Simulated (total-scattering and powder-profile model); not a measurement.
# Peak widths in the powder pattern of FeSO₄F: size and strain

FeSO₄F (space group C2/c, No. 15); a = 7.393 Å, b = 7.240 Å, c = 7.433 Å and β = 119.5° (computed by DFT). The lines were simulated for neutrons of 1.594 Å with everything equal but the crystallites: large ones, ones of 100 nm and 30 nm, and ones with a microstrain of 0.1 %. The left panel shows the shape that the simulation gives one line, without its neighbours; the right one shows the widths of all lines.

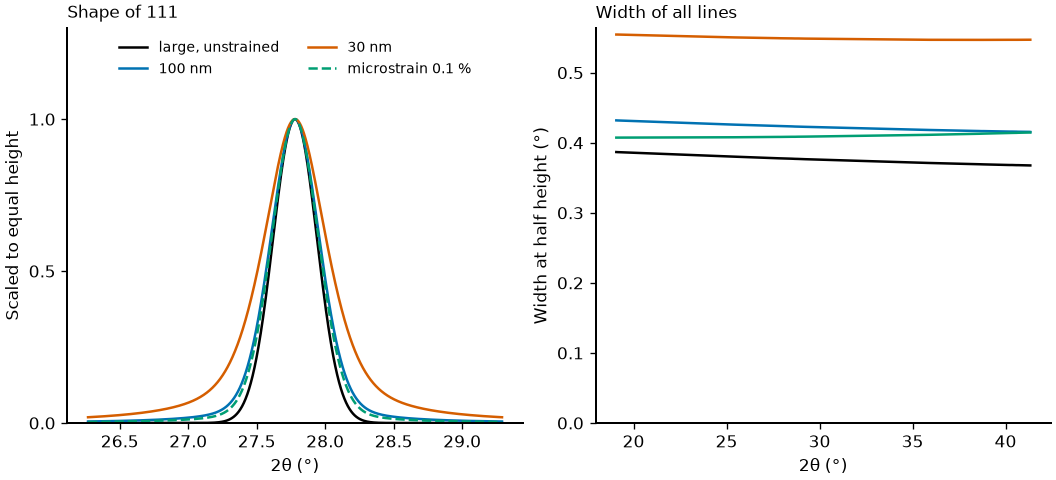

(111) at 27.8° is 0.378° wide for large, unstrained crystallites, which is the instrument's share, and 0.549° for crystallites of 30 nm. Scherrer's formula D = 0.9λ/(β cos θ), with the difference of 0.171° as β, gives 49 nm against the 30 nm put in; the two widths don't simply add, since the instrument's part is Gaussian and that of the size Lorentzian. Microstrain, a spread of the lattice constants, broadens lines by 4ε tan θ and so acts most at high angles, while the size broadens them by 1/cos θ, nearly evenly at low angles. That difference tells the two apart. The run says nothing on whether this crystal structure is the stable one.
